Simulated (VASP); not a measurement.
# Fe: density of states by spin

Iron-alpha (Fe) in the cubic space group Im3̄m; a = 2.802 Å. A PBE calculation by VASP (14 × 14 × 14 k-points). Moments: Fe 2.1 μB, on a single atom of the cell; whether another order lies lower isn't shown here. The curves are smoothed (Gaussian, σ = 0.1 eV). Projections count the spheres around the atoms.

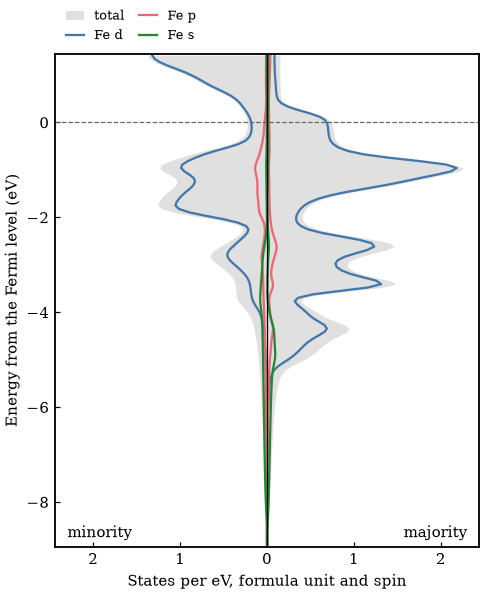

The net spin moment, the surplus of filled majority states, is 2.14 μB per formula unit. At the Fermi level the two spins have 0.74 (majority) and 0.23 (minority) states per eV and formula unit. Majority states prevail there.

The cell's volume is 7 % below the measured one.

Measured cost: 7.6 s on 4 MPI ranks of AMD EPYC 9R45 (Zen 5), shared host (VASP, SCF and DOS, PBE+D3(BJ), spin-polarised, Fe, 1 atom, k-mesh 14×14×14, cutoff 400 eV).
